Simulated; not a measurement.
## Single-point calculation of SiO2

System: SiO2 (P6₂22, 9 atoms in the cell).
Method: DFT PBE, scalar-relativistic, plane waves, PAW, no spin polarisation.

The structure derives from an entry of the Crystallography Open Database. It belongs to a series of runs on one base structure; here: ratio of the length along z to the lengths across it x 1.3, volume and fractional coordinates fixed. Figures and captions count atoms from 1; the log counts them from 0 in places.

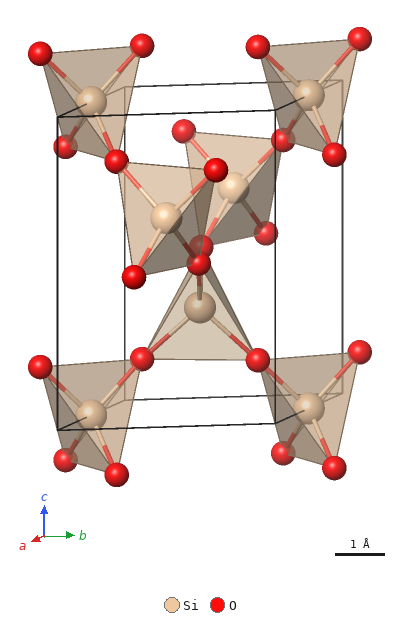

**Figure 1.** The structure as given in the input (polyhedral view of the cell of the calculation, seen slightly off an axis; polyhedra are completed across the faces of the cell). An atom can appear more than once, as a periodic image.

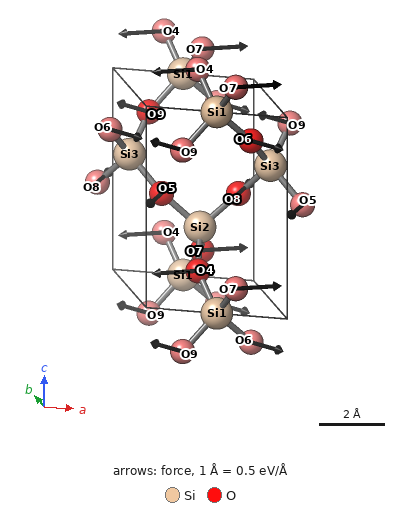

**Figure 2.** Forces on the atoms as black arrows (ball-and-stick view of the cell of the calculation, seen slightly off an axis; neighbours outside the cell are drawn fainter; atoms are numbered from 1 in the order of the input). The largest act on all 6 O atoms (0.74 eV/Å). The geometry is not a stationary point of this energy.

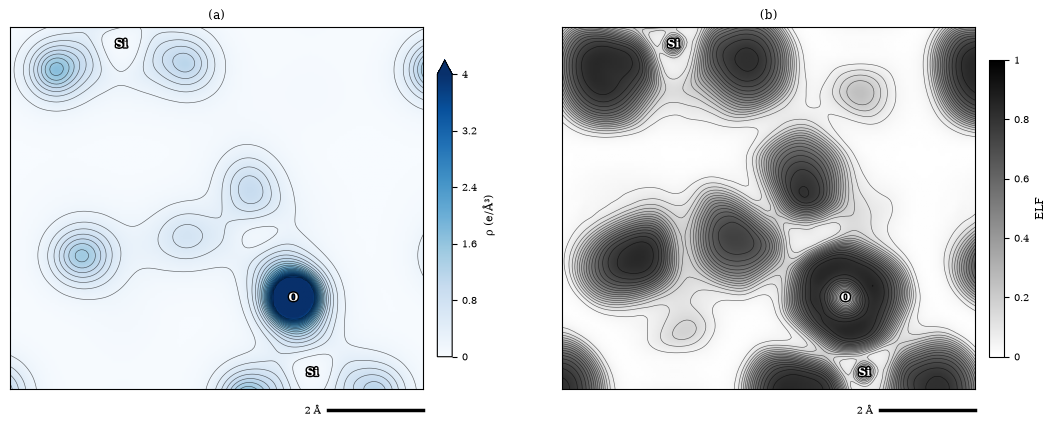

**Figure 3.** (a) valence charge density (pseudo); (b) electron localisation function on the (111) plane of the conventional cell. Atoms in the plane: Si and O. Away from the nuclei the density in this plane falls to 0.007 e/Å³ at its lowest. The fields are those of the smooth PAW valence density.

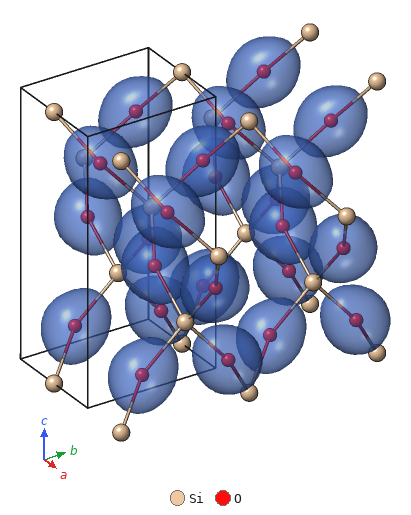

**Figure 4.** Isosurface of the valence electron density at 0.8 e/Å³ (blue), seen slightly off an axis. Sticks mark near contacts. The outline is the cell set on symmetry axes. At this value the density breaks into separate islands; it holds about 65 % of the electrons treated as valence. On the grid the lowest density along these lines, outside the cores, is 1 e/Å³ (Si–O, 1.61 Å).

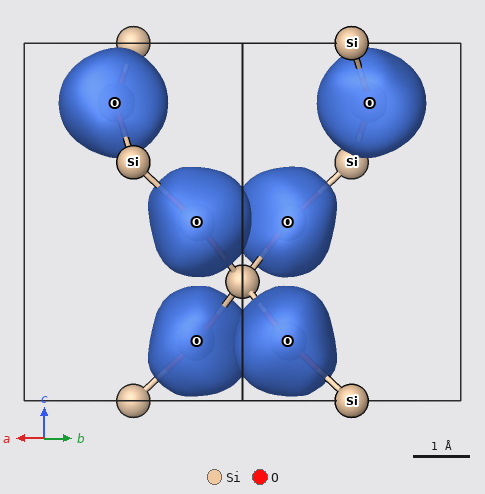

**Figure 5.** Isosurface of the ELF at 0.65 (blue), seen along [110]. Only the valence region is drawn (cores and ρ < 0.01 e/Å³ removed). Sticks mark near contacts. The outline is the cell set on symmetry axes. Profiles from the grid: Si–O (1.61 Å): the ELF peaks at about 0.85 between the atoms (a shared but strongly polarised pair).

The input that produced these results follows, with the program's output.

Input file
```yaml
crystal:
  lattice:
    - [4.5786462479, 0.0, 0.0]
    - [-2.2893231239, 3.9652239656, 0.0]
    - [0.0, 0.0, 6.5005188417]
  atoms:
    - { symbol: Si, position: [0.5, 0.0, 0.0] }
    - { symbol: Si, position: [0.5, 0.5, 0.3333333333] }
    - { symbol: Si, position: [0.0, 0.5, 0.6666666667] }
    - { symbol: O, position: [0.4155, 0.20775, 0.1666666667] }
    - { symbol: O, position: [0.20775, 0.4155, 0.5] }
    - { symbol: O, position: [0.79225, 0.20775, 0.8333333333] }
    - { symbol: O, position: [0.5845, 0.79225, 0.1666666667] }
    - { symbol: O, position: [0.79225, 0.5845, 0.5] }
    - { symbol: O, position: [0.20775, 0.79225, 0.8333333333] }
basis:
  ecutwfc: 420
kpoints:
  mp_grid: { grid: [6, 6, 6] }
hamiltonian:
  xc: pbe
scf:
  occupations: { method: gaussian, width: 0.05 }
output:
  forces: true
  stress: true
  eigenvalues: true
  write_density: true
  write_potential: true
  elf: true
  volumetric_format: npy
```

Command:
```bash
dft run input.yaml --threads 4 --pin off --max-ram 9216MiB --backend cpu --events-out ev --progress --plain --runs-dir out
```

Output
```
Engine: dft, aarch64-unknown-linux-gnu
Pseudopotentials: kind: paw
Pseudopotential: Si, paw, valence charge 4, recommended cutoff 420 eV (normal), Si.paw
Pseudopotential: O, paw, valence charge 6, recommended cutoff 420 eV (normal), O.paw
Functional definition: PBE
  parameter kappa = 0.804
  parameter beta = 0.06672455060314922
  exchange = pbe_x(kappa = kappa, mu = beta*pi^2/3)
  correlation = pbe_c(beta = beta)
Crystal: 9 atoms, lattice volume = 118.019 Å³
Basis set: ecut = 420 eV, 2307 PW (Γ), exchange–correlation on 64×64×90 points (8 copies of the dense FFT grid, shifted against one another)
Bands: 33, of which v1, the nominal top of the filled ones, is band 24 counted from 1 (23 counted from 0)
Symmetry: 12 space group operations
Space group: P6222 (ITA 180), of the structure as read, at distance tolerance 4.9e-5 Å
k-points: 28 of 216 (time reversal used)
Non-local potential: Si, projectors of the file, l = 0: 2, l = 1: 2, l = 2: 2
Non-local potential: O, projectors of the file, l = 0: 2, l = 1: 2, l = 2: 1
PAW form: soft (Blöchl's): semilocal exchange-correlation on the pseudo side does not see the compensation charge
PAW one-centre angular grid: Si, 110 points (default); XC on 64 Gauss nodes
PAW one-centre angular grid: O, 110 points (default); XC on 64 Gauss nodes
Initial density: superposition of atomic densities (neutral atoms: chi_scale 0, normalization atom), corrected by the library's trained network
Initial wavefunctions: pseudopotential atomic-orbital guess
Functional: x = pbe(κ = 0.804, μ = 0.2195149727645171), c = pbe(β = 0.06672455060314922)
SCF iter   1: F=—  HF=-5320.506615 eV  |F-HF|=—  |Δ(HF+E_count)|=         —  Δρ=1.99e-3  dr2=1.79e-3  ethr=1.77e-3  ⟨swp⟩=7.1  Hψ=5086  notcnv=0  defer=14
preconditioner: auto → Resta (q_TF=auto, 2.348 Å⁻¹)  ε∞=3.1  [insulator: Δε(μ)=4.408 eV  Ē_g=16.500 eV  σ=0.050 eV  W_gap=1.00  n_scr=22 (ndim 8)  ℏωp=23.7 eV  f_vac=0.145  D(μ)=0.00/eV (n_scr^D=0)  ε∞_Penn≈3.1]
SCF iter   2: F=—  HF=-5320.509841 eV  |F-HF|=—  |Δ(HF+E_count)|=   3.23e-3  Δρ=1.03e-3  dr2=4.73e-4  ethr=3.73e-6  ⟨swp⟩=3.0  Hψ=2104  notcnv=0  defer=32
SCF iter   3: F=—  HF=-5320.510807 eV  |F-HF|=—  |Δ(HF+E_count)|=   9.67e-4  Δρ=3.19e-4  dr2=8.57e-5  ethr=9.85e-7  ⟨swp⟩=2.0  Hψ=1446  notcnv=0  defer=32
SCF iter   4: F=—  HF=-5320.510945 eV  |F-HF|=—  |Δ(HF+E_count)|=   1.37e-4  Δρ=9.18e-5  dr2=8.18e-6  ethr=1.79e-7  ⟨swp⟩=2.0  Hψ=1324  notcnv=0  defer=32
SCF iter   5: F=—  HF=-5320.510961 eV  |F-HF|=—  |Δ(HF+E_count)|=   1.62e-5  Δρ=2.50e-5  dr2=1.00e-6  ethr=1.70e-8  ⟨swp⟩=2.5  Hψ=1421  notcnv=0  defer=32
SCF iter   6: F=-5320.510964 eV  HF=-5320.510964 eV  |F-HF|=1.24e-8  |Δ(HF+E_count)|=   2.58e-6  Δρ=8.99e-6  dr2=4.47e-8  ethr=2.08e-10  ⟨swp⟩=14.1  Hψ=7537  notcnv=0
SCF 1 converged in 6 iterations: F = -5320.510964 eV  dr2 = 4.47e-8
  greatest PAW one-centre occupation: 0.861 electrons in one spin orbital (limit 2), on the O atom at site 8 (counted from 0), in its partial waves of l = 0
SCF converged after 6 iterations
Free energy (F): -5320.510964 eV
Harris-Foulkes:  -5320.510964 eV  (|F-HF|=1.24e-8)
Internal energy: -5320.510964 eV  (E = F + TS)
E sigma→0 (E₀):  -5320.510964 eV
Fermi energy:    5.363527 eV
--- Per-component energies (eV) ---
  E_band       = -216.074754
  E_kinetic    = 1211.269910
  E_local      = -3082.648152  (includes V_loc(G=0)·N_el)
  E_nonlocal   = 361.031877
  E_hartree    = 1118.263687
  E_xc         = -612.809463
  E_vxc        = -711.377713  (∫ρ·V_xc dr)
  E_paw        = -2494.724668  (= ΣΔE_a)
  E_vpaw       = -230.887643  (= ΣTr[D̂ρ^β])
  E_aug_tail   = 0.015579  (compensation charges beyond the density's cutoff)
  E_ewald      = -1820.909734
  E_smearing   = -0.000000  (= −TS)
  E_closure    = 0.000000  (closes the sum)
  Σ components = -5320.510964   (vs F -5320.510964, Δ=0.00e0)
--- Forces (eV/Å), atoms counted from 1 ---
  atom   1  Si     0.00000000     0.00000000    -0.00000000
  atom   2  Si     0.00000000    -0.00000000    -0.00000000
  atom   3  Si     0.00000000     0.00000000     0.00000000
  atom   4  O     -0.64171408    -0.37049379    -0.00000000
  atom   5  O     -0.00000000    -0.74098759    -0.00000000
  atom   6  O      0.64171408    -0.37049379     0.00000000
  atom   7  O      0.64171408     0.37049379    -0.00000000
  atom   8  O      0.00000000     0.74098759    -0.00000000
  atom   9  O     -0.64171408     0.37049379     0.00000000
  max |Σ_I F_I| component: 1.11e-16 eV/Å
--- Stress (GPa, compression-positive) ---
       15.038795      -0.000000       0.000000
        0.000000      15.038795       0.000000
       -0.000000       0.000000     -11.051517
  P = ⅓ Tr σ = 6.3420 GPa (63.420 kbar)
--- Band table (eV; the first three rows and the last of 28) ---
  k-point 0: bands = ["-17.1120", "-15.9502", "-15.9502", "-14.5404", "-14.5360", "-14.5360", "-6.4269", "-6.4269", "-3.7146", "-2.9632", "-2.7107", "-2.7107", "-0.8148", "-0.8148", "-0.2500", "-0.0592", "0.4118", "0.6095", "0.6095", "1.2575", "1.2575", "2.5025", "2.5025", "3.1459", "7.5812", "10.9512", "10.9512", "11.4011", "11.4011", "12.3248", "13.1086", "13.7383", "14.7027"]
  k-point 1: bands = ["-17.0720", "-16.2398", "-15.6917", "-14.5397", "-14.5380", "-14.5347", "-6.9464", "-5.8051", "-3.8123", "-2.9864", "-2.8980", "-2.4841", "-0.8376", "-0.7380", "-0.1715", "-0.0259", "0.3070", "0.4851", "0.6154", "0.9503", "1.5225", "2.3318", "2.7109", "3.1367", "7.8113", "10.6900", "10.8178", "11.0669", "11.9635", "12.4817", "12.5794", "14.1973", "14.4844"]
  k-point 2: bands = ["-16.9544", "-16.5216", "-15.5095", "-14.5397", "-14.5379", "-14.5346", "-7.2938", "-5.1580", "-4.1022", "-3.0319", "-3.0144", "-2.2821", "-0.8352", "-0.5820", "-0.0645", "0.0300", "0.1994", "0.3208", "0.4935", "0.6440", "1.7036", "2.2307", "2.9000", "3.1039", "8.4287", "10.1597", "10.4061", "11.0358", "11.8760", "12.6395", "12.9329", "14.3061", "14.5394"]
  k-point 27: bands = ["-16.5174", "-15.8612", "-15.8612", "-15.0073", "-15.0073", "-14.8426", "-5.6226", "-5.6226", "-4.1762", "-3.0514", "-2.9398", "-2.9398", "-1.0574", "-0.3257", "-0.3257", "0.2094", "0.2094", "0.6500", "1.0028", "1.0028", "1.2501", "1.9658", "2.2619", "2.2619", "10.1700", "10.9157", "10.9157", "11.4039", "11.8277", "11.8277", "14.1861", "14.1861", "14.3837"]
```

Summary

| quantity | value |
| --- | --- |
| outcome | converged |
| space group (tolerance 0.01 Å) | P6₂22 (180) |
| electrons treated | 48 |
| free energy | −5320.5110 eV |
| Fermi energy | 5.364 eV |
| gap on the k-point mesh | 4.44 eV |
| pressure | 6.34 GPa |
| largest force (length of the vector) | 0.741 eV/Å |
| hardware | 4 threads of Arm Neoverse V2, 24 GiB of memory available, shared host |
| wall time | 3.7 s (CPU time 14 s) |
| peak memory | 0.38 GiB |
